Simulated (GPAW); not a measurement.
# Energy loss in GaAs at growing momentum

GaAs (space group F4̄3m, No. 216), with a = 5.654 Å. GPAW computed the loss function with RPBE in the random-phase approximation, with local fields, on 16 × 16 × 16 k-points and with Lorentzian lines of 0.20 eV full width. Each curve belongs to one momentum that the fast electron hands over, and is widened by a Gaussian of 0.8 eV, much as a spectrometer would do.

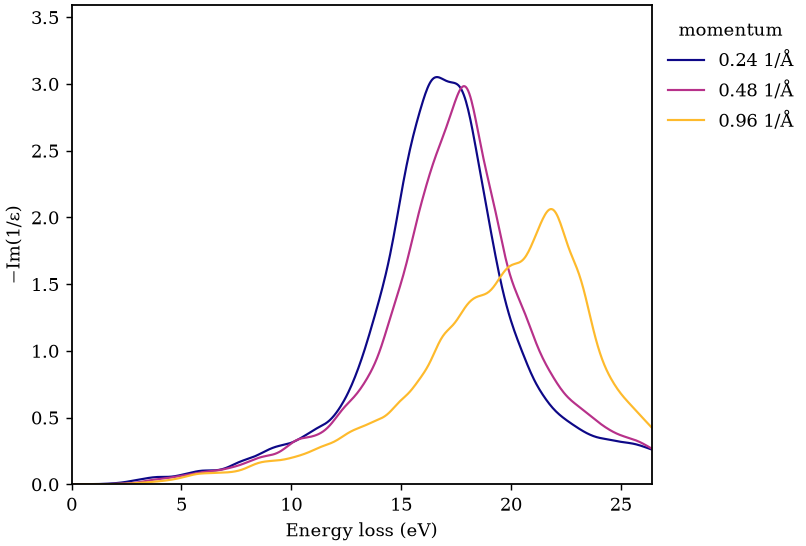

```
momentum (1/Å)  highest point (eV)  its height
          0.24                16.7        3.05
          0.48                17.9        2.98
          0.96                21.9        2.06
```

The highest point moves up with momentum, from 16.7 to 21.9 eV. Such a step can come from weight that passes from one maximum to another, rather than from one excitation that shifts. The momentum points along a body diagonal of the cube.

Measured cost of this study's runs, whether or not they are used above (GPAW, RPBE, GaAs, 2 atoms, cutoff 500 eV), all on 1 thread of Arm Neoverse V1, shared host:

| run | k-mesh | local-field cutoff | wall time |
| --- | --- | --- | --- |
| SCF | 7×7×7 | – | 5.5 s |
| states at fixed density | 16×16×16 | – | 1.9 min |
| loss spectrum | 16×16×16 | 50 eV | 67 s |

Each time is that of one step. Some steps read the files of earlier runs, which need not all be listed here.
